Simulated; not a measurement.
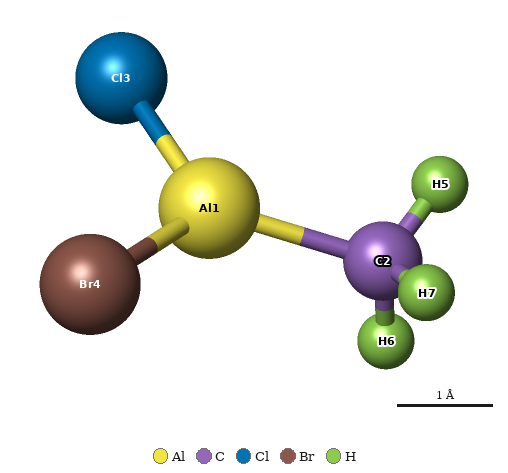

**Figure 1.** The structure as given in the input (ball-and-stick view, seen at a tilt; atoms are numbered from 1 in the order of the input). Sticks mark near contacts. Bond lengths as drawn: Al–Br 2.25 Å, Al–C 1.93 Å, Al–Cl 2.09 Å and C–H 1.09 Å.

Single-point calculation of CH₃AlBrCl

System: CH₃AlBrCl.
Method: RKS BHLYP-D4/def2-TZVPP.

The geometry comes from this level: PBE0-D4/def2-TZVP.

Input file
```yaml
crystal:
  periodic: [false, false, false]
  atoms:
    - {symbol: Al, position_ang: [-0.660559, 0.124274, 0.526759]}
    - {symbol: C, position_ang: [-0.392936, 0.236949, -1.380427]}
    - {symbol: Cl, position_ang: [-0.883214, 1.839642, 1.701376]}
    - {symbol: Br, position_ang: [-0.778754, -1.849786, 1.598706]}
    - {symbol: H, position_ang: [0.174242, 1.131605, -1.646782]}
    - {symbol: H, position_ang: [-1.360704, 0.298641, -1.888264]}
    - {symbol: H, position_ang: [0.126332, -0.643686, -1.763550]}
basis:
  gaussian: {orbitals: def2-TZVPP}
hamiltonian: {xc: {name: BHLYP}, dispersion: d4}
```

Command:
```bash
dft run in.yaml --threads 8 --pin off --events-out ev --progress --plain --max-ram 19148MiB
```

What the program printed
```
Functional definition: BHLYP
  name "BHLYP"
  cite "Becke, J. Chem. Phys. 98, 1372 (1993) doi:10.1063/1.464304"
  cite "Becke, Phys. Rev. A 38, 3098 (1988) doi:10.1103/PhysRevA.38.3098"
  cite "Lee, Yang & Parr, Phys. Rev. B 37, 785 (1988) doi:10.1103/PhysRevB.37.785"
  parameter a = 0.5
  exchange = (1 - a)*b88_x + a*exact_x
  correlation = lyp_c
1502 factors; their error is unknown
mean field evaluation 1: about -90251.1256 eV, gradient 4.3e1 eV
mean field evaluation 2: about -90252.0061 eV, gradient 3.7e1 eV
mean field evaluation 4: about -90255.3506 eV, gradient 1.1e0 eV
mean field evaluation 8: about -90256.3363 eV, gradient 7.7e-1 eV
mean field evaluation 16: about -90256.3367 eV, gradient 6.9e-5 eV
mean field -90256.33673755 eV, -3316.8591971625 hartree, gradient 6.9e-5 eV, S^2 0.000000; 0 other end points of the search recorded, 0 dependent functions left out
reference -90256.33691999 eV, -3316.8592038672 hartree; 37, 37 occupied and 168, 168 virtual orbitals, 1502 factors
Total energy: -90256.57828422 eV, -3316.8680738392 hartree
```

Results in brief

- outcome: converged
- total energy: −90256.5783 eV
- mean-field energy: −90256.3369 eV
- dispersion energy: −0.2414 eV
- SCF solution under orbital rotations: stable
- hardware: 8 threads of Arm Neoverse V1, 23 GiB of memory available, shared host
- wall time: 1.4 s (CPU time 9.1 s)
- peak memory: 0.52 GiB
